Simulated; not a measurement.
In doubt: masses and optical values from hybrid runs of this build are listed as unsure (in some of the runs), which bears on the screening that GW takes from such a start.

The crystal is HfS3 (layers cut from the bulk crystal).

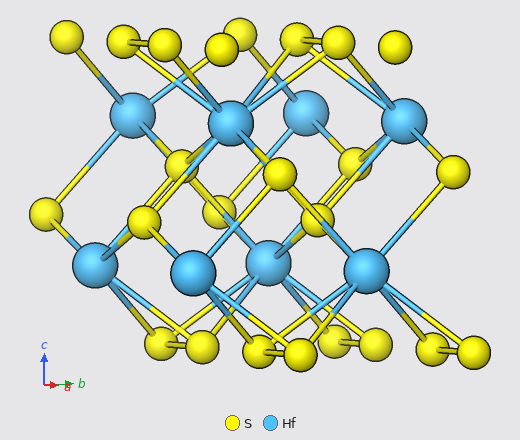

The structure (sulfur yellow, hafnium blue). Bonds to atoms that aren't drawn are left out. 2×2×1 cells are drawn.

The cell holds 8 atoms: 6 S and 2 Hf. Its edges and angles: a = 4.992 Å, b = 3.539 Å, c = 34.800 Å, α = 90.0°, β = 90.0°, γ = 90.0°. It derives from HfS3. Vacuum lies along c.

```xyz
8
Lattice="4.9918 0.0000 0.0000 0.0000 3.5387 0.0000 0.0000 0.0000 34.8000" Properties=species:S:1:pos:R:3
S     2.3203    2.6540   14.4887
S     4.4126    2.6540   14.4890
Hf    3.3663    0.8847   16.0279
S     0.8705    0.8847   16.9180
S     3.3663    2.6540   17.8820
Hf    0.8705    2.6540   18.7721
S     4.8159    0.8847   20.3110
S     1.9165    0.8847   20.3113
```

The structure was relaxed with PBEsol-D3(BJ). The runs that relaxed it are not among those shown. Spin-orbit coupling is left out unless a run names it.

Gaps computed with an electronic-structure code without a self-energy: HSE06 1.85 eV and PBE0 2.56 eV.

**Question.** Estimate the G0W0@HSE06 gap with 4×4×1 mesh, 195 empty bands, screening to 27 eV, PAW set soft_1 files.

About 2.45 eV: on its mesh the run moves the gap from 1.88 eV by +0.60 eV, and the mesh misses the edges by 0.03 eV. Among the scalar-relativistic levels given, PBE0 is nearest (+0.11 eV). Bands and cutoff are finite, so the gap is not at the basis limit. The miss can reach some tenths of an eV and take either sign; the mesh is an error of its own. Mesh or cutoff lie under what a gap needs, so these runs test behaviour and cost; their gaps are not to be quoted. The mesh in the plane is coarse for a sheet; gap and any exciton binding can still move on denser ones. The many-body steps are scalar-relativistic: spin-orbit coupling is not in them.

Measured cost of the runs behind these results (HfS3, 8 atoms, cutoff 420 eV), all on 4 threads of Intel Xeon 6975P-C (Granite Rapids), shared host:

| run | level | k-mesh | empty bands | screening cutoff | frequencies | wall time |
| --- | --- | --- | --- | --- | --- | --- |
| SCF and bands | HSE06 | 2×4×1 | – | – | – | 2.8 min |
| G0W0 | HSE06 | 4×4×1 | 195 | 27 eV | contour deformation | 9.9 min |
| SCF and bands | PBE0 | 2×4×1 | – | – | – | 2.4 min |

[Paths, hosts, dates, memory and timing lines, banners, echoed tables and standing remarks are left out of the program output.]

[Logs are printed without paths, hosts, clocks, repeated set-up lines and the standing remarks that a program may print on its own settings, such as how far it seeks lower states.]

[Runs of the session that timed out or met a known fault of the program may be left out.]

[Cells called generated may have been cut or substituted from an entry of the Crystallography Open Database or the Materials Project.]

[Hosts, paths, dates, database ids (printed as entryN), source tags and the programs' standing remarks are cut or masked in the printed files.]
